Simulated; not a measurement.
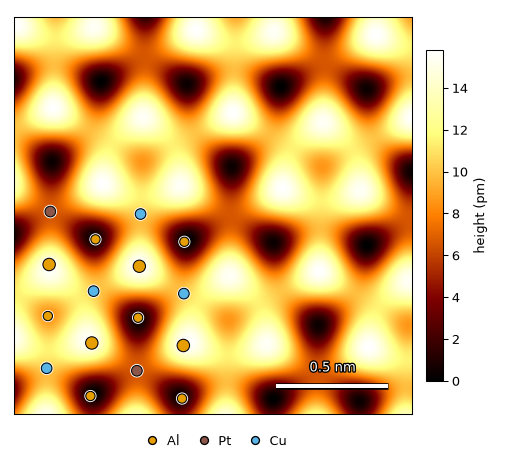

Constant-current image at a set point of 3.1 × 10⁻⁶ e/Å³ of Al2Cu(101) (I4/mmm bulk, the cell from a database of computed structures, not from a measurement, 9 atomic planes (those closer than 0.6 Å count as one), 8 Å, Al-terminated) with one Pt in place of Cu in a 2 × 2 cell, sample bias −0.50 V. The atoms seen from above are drawn over one corner (deeper ones smaller).

The STM signal is simulated in the Tersoff–Hamann approximation. Bias windows are sharp sums over the levels of the k mesh.

Method: DFT PBE, scalar-relativistic, plane waves, PAW. Cutoff 420 eV, 9 × 9 k-points, Gaussian smearing 0.1 eV, dipole correction. The slab is a cut without reconstruction beyond its cell, at the source's lattice constants, with its lower half held fixed and the rest relaxed. The defects repeat every 8.1 Å and interact, so states at the Fermi level and the work function belong to this dense array. No spin polarisation. Spin–orbit coupling is left out; with Pt it can shift levels and gaps. The run couldn't confirm all of its levels under its output density. The run warns that the functional's potential is rough in the thin density of the vacuum, where the tip is; weak contrasts and barriers may feel it. On this mesh the free atoms still feel up to 0.10 eV/Å.

Q: Which atoms or sites appear bright, which dark, and how strong is the contrast?

A: The brightest spots lie over all the top Al atoms; the darkest points are over the sites above the Al atoms 1.6 Å below the top plane next to the dopant. The corrugation is 16 pm at a mean tip height of 5.0 Å.

Time and hardware: of two timed runs behind this (inputs of 36 atoms), the shorter took 4.7 min of wall time and the longer 7.7 min, on 4 threads of Intel Xeon Platinum 8259CL (Skylake/Cascade Lake). For example: PBE relaxation, 4.7 min. Launch command: `dft run input.yaml --threads 4 --pin off --max-ram 8847MiB --backend cpu --events-out ev --progress --plain --runs-dir out`. The hosts were shared with other jobs. The program was a development build.
